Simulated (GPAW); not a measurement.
# Ti K-edge XANES of TiSe2 (P-3m1)

What does one-electron theory with a core hole give for the Ti K edge of TiSe2 (P-3m1)?

Method: X-ray absorption from dipole matrix elements to empty bands, plane-wave PAW PBE, in GPAW 26.7.0.

### Step 1. Starting point

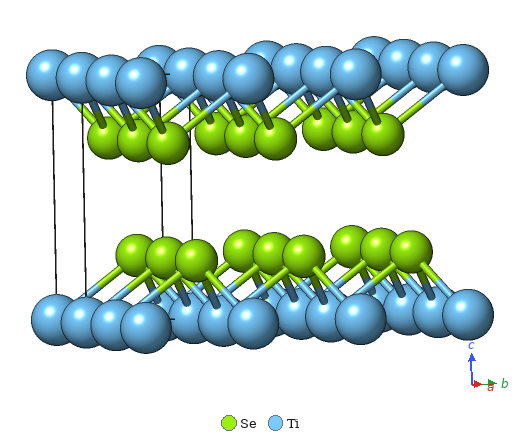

The cell as given, slightly off an axis (selenium green, titanium blue). 3×3×1 cells are drawn. Bonds to atoms that aren't drawn are left out. Some periodic images of atoms are drawn too.

Coordinates:

```xyz
3
Lattice="3.5360 0.0000 0.0000 -1.7680 3.0623 0.0000 0.0000 0.0000 6.0040" Properties=species:S:1:pos:R:3 pbc="T T T"
Se    1.7680    1.0208    4.4718
Se    0.0000    2.0415    1.5322
Ti    0.0000    0.0000    0.0000
```

### Step 2. Ground state of the crystal

The ground state comes first: it tells whether the system has a gap, which decides how the excited electron is treated.

File scf.py:

```python
import numpy as np
from ase import Atoms
from ase.parallel import parprint, paropen
from gpaw import GPAW, PW, FermiDirac, Mixer, MixerDif, setup_paths
from gpaw.test import gen
setup_paths.insert(0, '.')
gen('Ti', name='nch1s', xcname='PBE', corehole=(1, 0, 0), write_xml=True)
from gpaw.mpi import world
world.barrier()

atoms = Atoms('Se2Ti',
    cell=[[3.536, 0, 0],
     [-1.768, 3.06226583, 0],
     [0, 0, 6.004]],
    scaled_positions=[[0.66666667, 0.33333333, 0.7448],
     [0.33333333, 0.66666667, 0.2552],
     [0, 0, 0]],
    pbc=True)
atoms.calc = calc = GPAW(legacy_gpaw=True, mode=PW(430), xc='PBE', setups={2: 'nch1s'},
    kpts={'size': (8, 8, 4), 'gamma': True}, occupations=FermiDirac(0.05),
    charge=0, mixer=Mixer(0.1, 5, 50), maxiter=150,
    convergence={'density': 0.0001}, txt='scf.txt')
energy = atoms.get_potential_energy() + calc.get_reference_energy()
ef = calc.get_fermi_level()
out = dict(energy=energy, fermi=ef, forces=atoms.get_forces().tolist())
parprint(f'all-electron energy {energy:.4f} eV, Fermi level {ef:.4f} eV')
ev = np.array([[calc.get_eigenvalues(k, s) for k in range(len(calc.get_ibz_k_points()))] for s in range(calc.get_number_of_spins())])
out['homo'], out['lumo'], out['counts'] = ev[ev < ef].max(), ev[ev > ef].min(), sorted(set((ev < ef).sum((0, 2)).tolist()))
out['filled'] = (ev[:, 0] < ef).sum(1).tolist()
import json
with paropen('out.json', 'w') as f:
    json.dump(out, f)
```

The run is started by

```
OMP_NUM_THREADS=1 mpirun -n 4 gpaw python scf.py
```

Numbers of over 12 decimals in the logs are rounded to 6 here.

The program printed:

```text
Input parameters:
  convergence: {density: 0.0001}
  kpts: {gamma: True,
         size: (8, 8, 4)}
  maxiter: 150
  mixer: {backend: pulay,
          beta: 0.1,
          method: separate,
          nmaxold: 5,
          weight: 50}
  mode: {ecut: 430.0,
         name: pw}
  occupations: {fixmagmom: False,
                name: fermi-dirac,
                width: 0.05}
  setups: {2: nch1s}
  xc: PBE

Initialize ...

[... PAW data sets ...]

Reference energy: -155431.079010  # eV

Spin-paired calculation

[... convergence settings ...]
Symmetries present (total): 8
  [... symmetry matrices ...]

256 k-points: 8 x 8 x 4 Monkhorst-Pack grid + [1/16,1/16,1/8]
50 k-points in the irreducible part of the Brillouin zone
       k-points in crystal coordinates                weights
   0:     0.00000000    0.00000000    0.00000000          1/256
   1:     0.00000000    0.00000000    0.25000000          2/256
   2:     0.00000000    0.00000000    0.50000000          1/256
   3:     0.12500000    0.00000000   -0.25000000          6/256
   4:     0.12500000    0.00000000    0.00000000          6/256
   5:     0.12500000    0.00000000    0.25000000          6/256
   6:     0.12500000    0.00000000    0.50000000          6/256
   7:     0.12500000    0.12500000    0.00000000          6/256
   8:     0.12500000    0.12500000    0.25000000          8/256
   9:     0.12500000    0.12500000    0.50000000          6/256
          ...
  49:     0.50000000    0.50000000    0.50000000          3/256

Wave functions: Plane wave expansion
  Cutoff energy: 430.000 eV
  Number of coefficients (min, max): 1287, 1335
  Pulay-stress correction: 0.000000 eV/Ang^3 (de/decut=0.000000)
  Using FFTW library
  Wavefunction extrapolation:
    Improved wavefunction reuse through dual PAW basis

Occupation numbers: Fermi-Dirac:
  width: 0.0500  # eV

Eigensolver
   Davidson(niter=2)

Densities:
  Coarse grid: 18*18*30 grid
  Fine grid: 36*36*60 grid
  Total Charge: 0.000000

Density mixing:
  Method: separate
  Backend: pulay
  Linear mixing parameter: 0.1
  old densities: 5
  Width of damping distribution: 1.1
  Damping of long wavelength oscillations: 50

[... Hamiltonian set-up ...]
Number of atoms: 3
Number of atomic orbitals: 21
Number of bands in calculation: 19
Number of valence electrons: 24
Bands to converge: occupied

... initialized

Initializing position-dependent things.

Density initialized from atomic densities
Creating initial wave functions:
  19 bands from LCAO basis set

            Se

         Se

       Ti

Atomic positions and initial magnetic moments

Positions:
   0 Se     1.768000    1.020755    4.471779    ( 0.0000,  0.0000,  0.0000)
   1 Se    -0.000000    2.041511    1.532221    ( 0.0000,  0.0000,  0.0000)
   2 Ti     0.000000    0.000000    0.000000    ( 0.0000,  0.0000,  0.0000)

Unit cell:
           periodic     x           y           z      points  spacing
  1. axis:    yes    3.536000    0.000000    0.000000    18     0.1701
  2. axis:    yes   -1.768000    3.062266    0.000000    18     0.1701
  3. axis:    yes    0.000000    0.000000    6.004000    30     0.2001

  Lengths:   3.536000   3.536000   6.004000
  Angles:   90.000000  90.000000 120.000000

Effective grid spacing dv^(1/3) = 0.1884

iter:   1   -17.305826
iter:   2   -17.101488   -2.04  -1.21
iter:   3   -16.990601   -2.46  -1.30
iter:   4   -16.937377   -2.17  -1.40
iter:   5   -16.999662   -2.18  -1.66
iter:   6   -16.949214   -2.43  -1.87
iter:   7   -16.949443   -3.75  -2.77
iter:   8   -16.949271c  -4.17  -2.82
iter:   9   -16.949047c  -4.89  -3.01
iter:  10   -16.949002c  -5.29  -3.40
iter:  11   -16.948990c  -6.42  -3.74
iter:  12   -16.948975c  -6.57  -3.82
iter:  13   -16.948978c  -7.18  -4.15c
iter:  14   -16.948978c  -7.83c -4.55c

Converged after 14 iterations.

Dipole moment: (-0.000000, 0.000000, -0.000000) |e|*Ang

Energy contributions relative to reference atoms: (reference = -155431.079010)

Kinetic:        +25.179622
Potential:      -26.063550
External:        +0.000000
XC:             -15.971824
Entropy (-ST):   -0.008247
Local:           -0.089103
SIC:             +0.000000
--------------------------
Free energy:    -16.953102
Extrapolated:   -16.948978

Showing only first 2 kpts
 Kpt  Band  Eigenvalues  Occupancy
  0    10      6.78864    0.00044
  0    11      6.80245    0.00034
  0    12      6.82610    0.00021
  0    13      6.83010    0.00019

  1    10      6.67450    0.00433
  1    11      6.71043    0.00211
  1    12      6.79876    0.00036
  1    13      6.82504    0.00021

Fermi level: 6.36780

No gap
No difference between direct/indirect transitions

Forces in eV/Ang:
  0 Se    0.00000    0.01969   -0.10504
  1 Se   -0.00000   -0.01969    0.10504
  2 Ti    0.00000   -0.00000    0.00000
Scalar-relativistic atomic PBE calculation for Ti (Titanium, Z=22)
Core hole in 1s state (1s occupation: 2.0)
600 radial gridpoints.
|------------------------------------------------|
|------------------------------------------------|
[... the atom generator's iteration count ...]

Energy contributions:
-------------------------
Kinetic:     +860.511654
XC:           -41.917692
Potential:  -1672.060769
-------------------------
Total:       -853.466807

state      eigenvalue         ekin         rmax
-----------------------------------------------
1s^2.0 :  -178.884102   236.117456        0.046
2s^2.0 :   -19.728922    40.906723        0.269
2p^6.0 :   -16.326572    39.665249        0.220
3s^2.0 :    -2.301366     8.380954        0.869
3p^6.0 :    -1.428160     7.112963        0.902
3d^2.0 :    -0.156485     3.683416        0.981
4s^2.0 :    -0.164137     0.832643        2.921
4p^0.0 :    -0.053893     0.437167        3.813
-----------------------------------------------
(units: Bohr and Hartree)

Generating PAW setup
Kinetic energy of the core from tauc = 796.397006
Cutoffs:
rc(s)=2.400
rc(p)=2.000
rc(d)=2.000
rc(vbar)=1.800
rc(comp)=2.300
rc(nct)=2.400

Kinetic energy of the core states: 792.039849
Charge: 0.0
Core electrons: 10.0
Valence electrons: 12.0
Pseudo-core charge: 0.000001
Shape function alpha=1.890
Pseudo-electron charge 6.356241
state    eigenvalue         norm
--------------------------------
3s(2) :    -2.301366     0.296262
4s(2) :    -0.164137     0.992018
3p(6) :    -1.428160     0.433832
4p(0) :    -0.053893     0.982293
3d(2) :    -0.156485     0.588344
*d    :     0.843515
--------------------------------

Diagonalizing with gridspacing h=0.050

state   all-electron     PAW
-------------------------------
3s:      -2.301366    -2.301666
3p:      -1.428160    -1.428851
3d:      -0.156485    -0.156983
*f:                    0.063889
-------------------------------
all-electron energy -155448.0280 eV, Fermi level 6.3678 eV
```

The job ended after 10 s (4 MPI ranks of Arm Neoverse V1, shared host; peak memory 0.18 GiB).

The mesh shows no gap, so the system is treated as a metal and the core electron is put at the Fermi level (neutral cell).

### Step 3. Spectrum without a core hole, Ti atom 3

This cheap baseline ignores the attraction of the hole: it shows the absorber's empty states as they are in the ground state. The data set with a hole of occupation 0 only carries the core orbital.

The absorber has 6 Se at 2.55 Å (octahedral, site symmetry -3m).

File xas.py:

```python
import numpy as np
from ase import Atoms
from ase.parallel import parprint, paropen
from gpaw import GPAW, PW, FermiDirac, Mixer, MixerDif, setup_paths
from gpaw.test import gen
setup_paths.insert(0, '.')
gen('Ti', name='nch1s', xcname='PBE', corehole=(1, 0, 0), write_xml=True)
from gpaw.mpi import world
world.barrier()

atoms = Atoms('Se2Ti',
    cell=[[3.536, 0, 0],
     [-1.768, 3.06226583, 0],
     [0, 0, 6.004]],
    scaled_positions=[[0.66666667, 0.33333333, 0.7448],
     [0.33333333, 0.66666667, 0.2552],
     [0, 0, 0]],
    pbc=True)
atoms.calc = calc = GPAW(legacy_gpaw=True, mode=PW(430), xc='PBE', setups={2: 'nch1s'},
    kpts={'size': (11, 11, 6), 'gamma': True}, occupations=FermiDirac(0.1),
    charge=0, mixer=Mixer(0.1, 5, 50), maxiter=150,
    convergence={'density': 0.0001}, txt='scf.txt')
energy = atoms.get_potential_energy() + calc.get_reference_energy()
ef = calc.get_fermi_level()
out = dict(energy=energy, fermi=ef, forces=atoms.get_forces().tolist())
parprint(f'all-electron energy {energy:.4f} eV, Fermi level {ef:.4f} eV')
ev = np.array([[calc.get_eigenvalues(k, s) for k in range(len(calc.get_ibz_k_points()))] for s in range(calc.get_number_of_spins())])
out['homo'], out['lumo'], out['counts'] = ev[ev < ef].max(), ev[ev > ef].min(), sorted(set((ev < ef).sum((0, 2)).tolist()))
out['filled'] = (ev[:, 0] < ef).sum(1).tolist()

from ase.units import Ha
from gpaw.xas import dipole_matrix_elements
nb = int(calc.get_number_of_electrons() / 2) + 47
top, nb = nb, nb + 8 + nb // 12
nscf = calc.fixed_density(kpts={'size': (6, 6, 3), 'gamma': True}, nbands=nb,
    convergence={'bands': top, 'eigenstates': 1e-5}, maxiter=60, txt='nscf.txt')
cell = atoms.cell.array
ops = [cell.T @ U.T @ np.linalg.inv(cell.T) for U in nscf.wfs.kd.symmetry.op_scc]
E = np.arange(-25, 34, 0.1)
fwhm = np.interp(E, [4, 25], [0.94, 3.5])
Y, X, zero, highest = 0, 0, 1e9, 1e9
for spin in range(nscf.get_number_of_spins()):
    wfs = nscf.wfs
    A = dipole_matrix_elements(wfs.setups[2])
    eps = np.zeros((wfs.kd.nibzkpts, nb))
    d = np.zeros((3, A.shape[1], wfs.kd.nibzkpts, nb), complex)
    for kpt in wfs.kpt_u:
        if kpt.s == spin and 2 in kpt.P_ani:
            eps[kpt.k] = kpt.eps_n * Ha
            d[:, :, kpt.k] = (kpt.weight * wfs.nspins / 2) ** 0.5 * np.inner(A, kpt.P_ani[2])
    world.sum(eps)
    world.sum(d)
    T = np.einsum('amkn,bmkn->abkn', d, d.conj()).real
    T = sum(np.einsum('ai,ijkn,bj->abkn', R, T, R) for R in ops) / len(ops)
    empty = eps > ef
    zero, highest = min(zero, eps[empty].min()), min(highest, eps[:, top - 1].min())
    lines = [(eps, T, empty)] if spin == 0 else lines + [(eps, T, empty)]
for eps, T, empty in lines:
    f = np.einsum('aakn->akn', T).reshape(3, -1)
    x = eps.ravel() - zero
    w = np.interp(x, E, fwhm) / 2.35482
    g = np.exp(-0.5 * ((E[:, None] - x) / w) ** 2) / (w * (2 * np.pi) ** 0.5)
    Y = Y + (f * empty.ravel()) @ g.T
    X = X + (f * ~empty.ravel()) @ g.T
out.update(E=E.round(2).tolist(), xas=Y.tolist(), xes=X.tolist(), zero=zero, valid=highest - zero, nk=len(eps), nb=nb)
for i in range(0, len(E), 10):
    parprint(f'{E[i]:7.2f}', *(f'{v:10.3e}' for v in Y[:, i]))
import json
with paropen('out.json', 'w') as f:
    json.dump(out, f)
```

The run is started by

```
OMP_NUM_THREADS=1 mpirun -n 4 gpaw python xas.py
```

The program printed:

```text
Input parameters:
  convergence: {density: 0.0001}
  kpts: {gamma: True,
         size: (11, 11, 6)}
  maxiter: 150
  mixer: {backend: pulay,
          beta: 0.1,
          method: separate,
          nmaxold: 5,
          weight: 50}
  mode: {ecut: 430.0,
         name: pw}
  occupations: {fixmagmom: False,
                name: fermi-dirac,
                width: 0.1}
  setups: {2: nch1s}
  xc: PBE

Initialize ...

[...]
*d    :     0.843515
--------------------------------

Diagonalizing with gridspacing h=0.050

state   all-electron     PAW
-------------------------------
3s:      -2.301366    -2.301666
3p:      -1.428160    -1.428851
3d:      -0.156485    -0.156983
*f:                    0.063889
-------------------------------
all-electron energy -155448.0323 eV, Fermi level 6.3144 eV
[...]
32.00  4.260e-07  4.651e-07  4.960e-07
  33.00  3.578e-07  3.830e-07  5.081e-07
[key lines of the parts left out:]
Converged after 15 iterations.
Dipole moment: (-0.000000, 0.000000, -0.000000) |e|*Ang
Free energy:    -16.967257
Fermi level: 6.31445
```

It took 30 s on 4 MPI ranks; peak memory 0.22 GiB.

The Ti K spectrum, Ti atom 3, no core hole (energy from the lowest empty level; intensity scaled to a mean of 1 over the first 20 eV; polarised curves are means over the symmetry-equivalent atoms):

```
E (eV)  isotropic  ε ⊥ c  ε ∥ c
  -2.0       0.00   0.00   0.00
  -0.5       0.01   0.01   0.01
   1.0       0.25   0.36   0.03
   2.5       0.11   0.12   0.09
   4.0       0.03   0.04   0.02
   5.5       0.32   0.36   0.23
   7.0       1.10   1.06   1.18
   8.5       1.84   1.90   1.72
  10.0       2.24   2.39   1.92
  11.5       1.19   1.20   1.18
  13.0       1.01   0.84   1.34
  14.5       1.19   1.14   1.29
  16.0       1.29   1.18   1.52
  17.5       1.24   1.25   1.22
  19.0       1.19   1.23   1.12
  20.5       1.22   1.23   1.20
  22.0       1.29   1.28   1.32
  23.5       1.19   1.20   1.18
  25.0       1.09   1.16   0.96
  26.5       1.13   1.19   1.00
  28.0       1.05   1.05   1.05
  29.5       1.02   1.04   0.99
  31.0       1.08   1.10   1.04
```

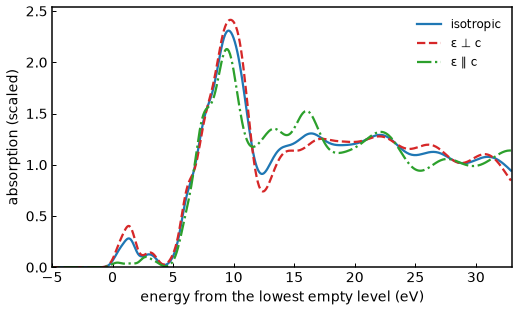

The Ti K edge, Ti atom 3, no core hole: main maxima at 9.6, 16.4 and 22.1 eV.

Main maxima below 30 eV (height): 1.3 eV (0.28), 9.6 eV (2.31), 16.4 eV (1.31) and 22.1 eV (1.29). A K edge sees empty p states. The first eV above the zero hold little dipole weight, as the lowest empty bands are of d character; the main edge, of 4p character, rises through 0.6 near 6 eV above the zero.

The same matrix elements for filled bands give the Ti K emission of Ti atom 3 (ground-state approximation; energy from the lowest empty level, largest value 1):

```
E (eV)  emission
 -24.0      0.00
 -22.5      0.00
 -21.0      0.00
 -19.5      0.00
 -18.0      0.00
 -16.5      0.00
 -15.0      0.00
 -13.5      0.14
 -12.0      0.46
 -10.5      0.00
  -9.0      0.00
  -7.5      0.00
  -6.0      0.00
  -4.5      0.71
  -3.0      0.88
  -1.5      0.86
   0.0      0.07
   1.5      0.00
   3.0      0.00
```

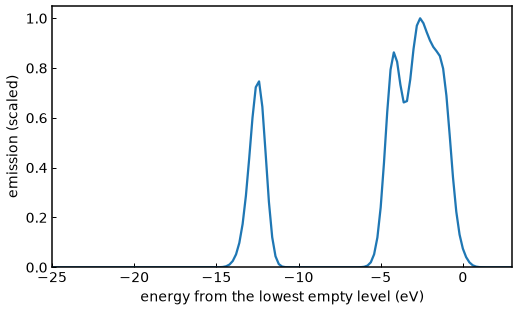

X-ray emission from the filled bands.

Emission maxima: -12.4 eV (0.75), -4.2 eV (0.86) and -2.6 eV (1.00).

### Step 4. Supercell without a hole, the energy reference

The photon energy needs a difference of total energies, so the cell and mesh of the coming hole run are first run without a hole.

scf.py: that of step 2 with these lines changed.

```diff
@@ -10,12 +10,21 @@
 
-atoms = Atoms('Se2Ti',
-    cell=[[3.536, 0, 0],
-     [-1.768, 3.06226583, 0],
-     [0, 0, 6.004]],
-    scaled_positions=[[0.66666667, 0.33333333, 0.7448],
-     [0.33333333, 0.66666667, 0.2552],
-     [0, 0, 0]],
+atoms = Atoms('Se8Ti4',
+    cell=[[-1.768, -3.06226583, -6.004],
+     [1.768, 3.06226583, -6.004],
+     [7.072, 0, 0]],
+    scaled_positions=[[0.46093333, 0.79426667, 0.16666667],
+     [0.96093333, 0.29426667, 0.16666667],
+     [0.46093333, 0.79426667, 0.66666667],
+     [0.96093333, 0.29426667, 0.66666667],
+     [0.53906667, 0.20573333, 0.83333333],
+     [0.03906667, 0.70573333, 0.83333333],
+     [0.53906667, 0.20573333, 0.33333333],
+     [0.03906667, 0.70573333, 0.33333333],
+     [0, 0, 0],
+     [0.5, 0.5, 0],
+     [0, 0, 0.5],
+     [0.5, 0.5, 0.5]],
     pbc=True)
-atoms.calc = calc = GPAW(legacy_gpaw=True, mode=PW(430), xc='PBE', setups={2: 'nch1s'},
-    kpts={'size': (8, 8, 4), 'gamma': True}, occupations=FermiDirac(0.05),
+atoms.calc = calc = GPAW(legacy_gpaw=True, mode=PW(430), xc='PBE', setups={8: 'nch1s'},
+    kpts={'size': (3, 3, 3), 'gamma': True}, occupations=FermiDirac(0.1),
     charge=0, mixer=Mixer(0.1, 5, 50), maxiter=150,
```

The run is started by

```
OMP_NUM_THREADS=1 mpirun -n 4 gpaw python scf.py
```

The program printed:

```text
Input parameters:
  convergence: {density: 0.0001}
  kpts: {gamma: True,
         size: (3, 3, 3)}
  maxiter: 150
  mixer: {backend: pulay,
          beta: 0.1,
          method: separate,
          nmaxold: 5,
          weight: 50}
  mode: {ecut: 430.0,
         name: pw}
  occupations: {fixmagmom: False,
                name: fermi-dirac,
                width: 0.1}
  setups: {8: nch1s}
  xc: PBE

Initialize ...

[...]
4s(2) :    -0.164137     0.992018
3p(6) :    -1.428160     0.433832
4p(0) :    -0.053893     0.982293
3d(2) :    -0.156485     0.588344
*d    :     0.843515
--------------------------------

Diagonalizing with gridspacing h=0.050

state   all-electron     PAW
-------------------------------
3s:      -2.301366    -2.301666
3p:      -1.428160    -1.428851
3d:      -0.156485    -0.156983
*f:                    0.063889
-------------------------------
all-electron energy -621792.0289 eV, Fermi level 6.3254 eV
[key lines of the parts left out:]
Converged after 15 iterations.
Dipole moment: (-0.000000, -0.000000, -0.000000) |e|*Ang
Free energy:    -67.778972
Fermi level: 6.32537
```

It took 46 s on 4 MPI ranks; peak memory 0.3 GiB; 3 min of CPU time.

Reference energy: -621792.029 eV with the cores included.

(Part 1 of 3 ends here.)

[Banner, clock and machine lines of the logs are left out without a mark of their own.]

[Logs are printed without paths, hosts, clocks, repeated set-up lines and the standing remarks that a program may print on its own settings, such as how far it seeks lower states.]

[Hosts, paths, dates, database ids (printed as entryN), source tags and the programs' standing remarks are cut or masked in the printed files.]

[Lists of maxima count a maximum above −3 eV only where it reaches 4 % of the highest in the window and stands out from its surroundings by 2 % of it (1.5 % where it reaches 55 %); shoulders and weaker maxima are passed over, and of the rest the first, up to two pre-edge ones and the few strongest are named.]
